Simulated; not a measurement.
# C: what the fields show

```xyz
4
Lattice="2.4706 0.0000 0.0000 -1.2353 2.1396 0.0000 0.0000 0.0000 4.0345" Properties=species:S:1:pos:R:3 pbc="T T T"
C     1.2353    0.7132    3.7824
C     0.0000    1.4264    1.7651
C     1.2353    0.7132    2.2694
C     0.0000    1.4264    0.2522
```

Space group P6₃/mmc; computed pressure about 23 GPa in this cell.

Theory: Kohn-Sham DFT of a periodic cell, PBEsol with D3(BJ), built-in PAW.

The density is the valence pseudo-density of a PAW calculation; it isn't the true density close to the nuclei.

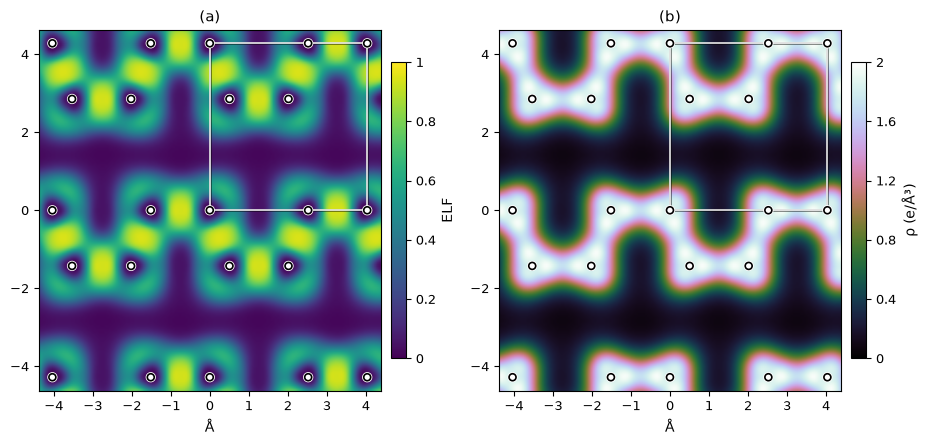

Figure 1. (a) electron localisation function; (b) valence charge density (pseudo) on the (110) plane of the conventional cell. Circles mark the nuclei in the plane (C).

Interpret the plot.

Atoms in the plane: C. C–C (1.51 Å): ρ at the midpoint is about 1.7 e/Å³; the ELF peaks at about 0.95 between the atoms (localised, covalent bonding). Between the atoms the lowest density in this plane is 0.08 e/Å³.

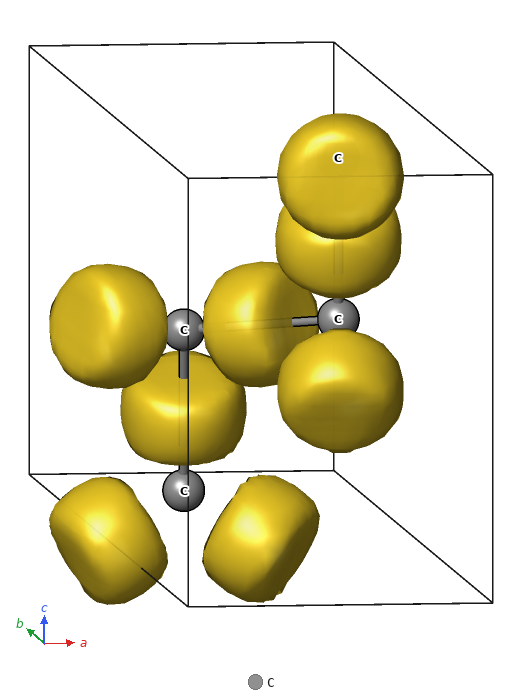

Figure 2. Isosurface of the electron localisation function at 0.7 (yellow), seen at an oblique angle. Only the valence region is drawn (cores and ρ < 0.01 e/Å³ removed). Sticks mark near contacts.

Describe the localisation domains.

At this value the surface marks out eight regions between bonded C–C atoms (shared pairs), counted in one cell of 4 atoms. Any copies at cell faces, edges or corners count once.

Metal or insulator at this level of theory?

It is gapped, with a Kohn–Sham gap of 2.9 eV on the k-point mesh, an upper bound to the gap of this method.

The PBEsol+D3(BJ) single point behind this (4 atoms in its input) took 0.76 s of wall time on 2 threads of AMD EPYC 7B13 (Zen 3), with a peak memory of 0.35 GiB. Command: `dft run input.yaml --threads 2 --pin off --max-ram 5120MiB --backend cpu --events-out ev --progress --plain --runs-dir out`. The host was shared, and the program was a development build.
